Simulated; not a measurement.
H$_{6}$PbCBr$_{3}$N

Input file:

```
crystal:
  lattice:
    - [5.8963938639, 0.0, 0.0698567746]
    - [0.0, 5.8641847035, 0.0]
    - [0.0633955612, 0.0, 6.0244921381]
  atoms:
    - { symbol: H, position: [0.2297796151, 0.8557078859, 1.0037803086] }
    - { symbol: H, position: [0.1373534441, 0.0, 0.2264539509] }
    - { symbol: H, position: [0.8174318482, 0.8461625573, 0.0191054109] }
    - { symbol: H, position: [0.922101977, 0.0, 0.7797550001] }
    - { symbol: H, position: [0.8174318482, 0.1538374427, 0.0191054109] }
    - { symbol: H, position: [0.2297796151, 0.1442921141, 1.0037803086] }
    - { symbol: Pb, position: [0.4671593518, 0.5, 0.4872704863] }
    - { symbol: C, position: [0.9074068761, 0.0, 0.9617424769] }
    - { symbol: Br, position: [0.4331109724, 0.5, 0.9819389028] }
    - { symbol: Br, position: [0.4196566649, 0.0, 0.5300239811] }
    - { symbol: Br, position: [0.9594355849, 0.5, 0.428509991] }
    - { symbol: "N", position: [0.1377862021, 0.0, 0.053673772] }
basis:
  ecutwfc: 420
kpoints:
  mp_grid: { grid: [6, 6, 6] }
hamiltonian:
  xc: pbesol
scf:
  occupations: { method: fixed }
output:
  forces: true
  stress: true
  eigenvalues: true
  write_density: true
  write_potential: true
  elf: true
  volumetric_format: npy
relax:
  adjacent_minimum: "off"
  f_tol: 0.001
  max_steps: 60
  cell: { stress_tol: 0.01 }
```

Run with:

```sh
dft run input.yaml --threads 4 --pin off --max-ram 12288MiB --backend cpu --events-out ev --progress --plain --runs-dir out
```

Below, planes, directions and counts refer to the conventional cell (a = 5.90 Å, b = 5.86 Å, c = 6.02 Å, α = 90.00°, β = 91.38°, γ = 90.00°).

The fields are those of the run's last geometry, not of the input's.

Space group Pm; a structure from a database of computed crystals, not necessarily the ambient phase.

Level of theory: DFT PBEsol, scalar-relativistic, plane waves, PAW.

Core electrons are frozen (PAW), and the valence fields are smoothed inside the atomic spheres.

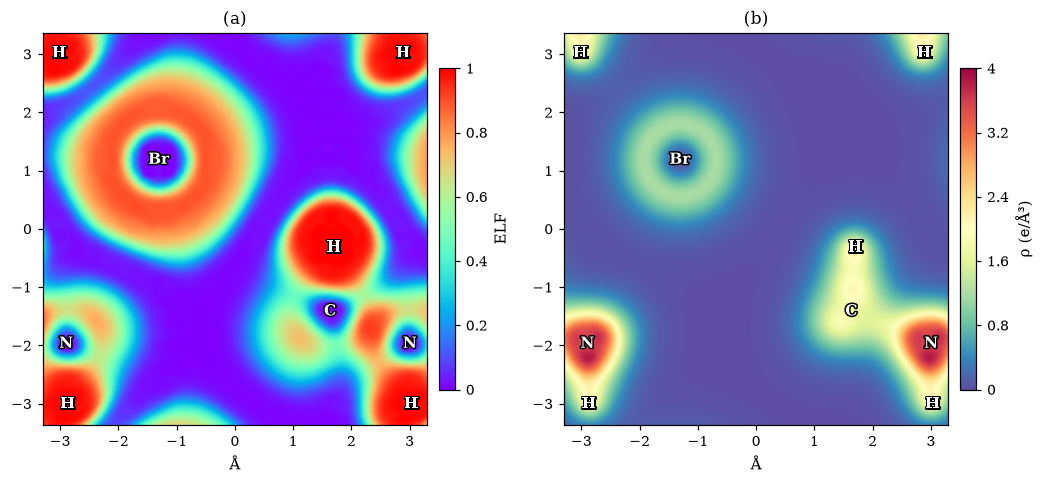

Figure 1. (a) ELF; (b) valence pseudo-density on the (010) plane of the conventional cell.

Describe what can be read from this map.

Answer.
- Atoms in the plane: H, C, Br and N.
- N–H (1.04 Å): ρ at the midpoint is about 2.9 e/Å³; the ELF climbs to about 1 towards the hydrogen, as it does in any bond to H (an ordinary covalent bond to hydrogen).
- C–H (1.10 Å): ρ at the midpoint is about 2 e/Å³; the ELF climbs to about 1 towards the hydrogen; a covalent bond by its length.
- C–N (1.48 Å): the density is about 1.8 e/Å³ at the midpoint; the ELF peaks at about 0.95 between the atoms, as expected for localised, covalent bonding.
- Between the atoms the lowest density in this plane is 0.003 e/Å³.
- The ELF also peaks beside Br, away from the bonds: lone-pair regions.

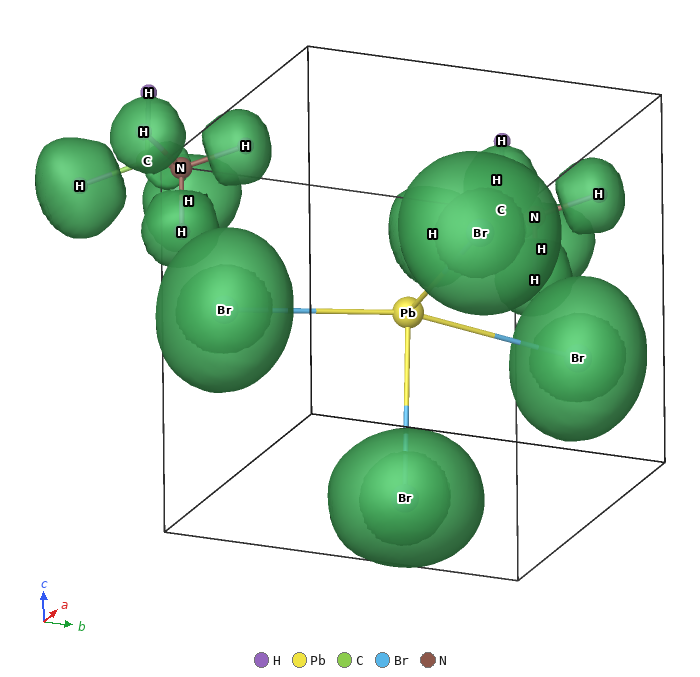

Figure 2. Isosurface of the ELF at 0.8 (green), seen at an oblique angle. Core shells and regions of very low density are left out. Sticks mark near contacts.

Where are the electrons localised?

Answer. The ELF exceeds this value in one region between bonded C–N atoms (shared pairs), six regions around hydrogen nuclei and three regions wrapped around Br (the valence shell of each), counted in one cell of 12 atoms. Regions shared between cells count once.

Does the calculation give a band gap?

Answer. It is gapped, with a Kohn–Sham gap of 1.9 eV on the k-point mesh, an upper bound to the gap of this method.

The PBEsol cell relaxation behind this (12 atoms in its input) took 3.2 min on 4 threads of Intel Xeon Platinum 8259CL (Skylake/Cascade Lake), with a peak memory of 0.95 GiB. The host was shared, and the program was a development build.
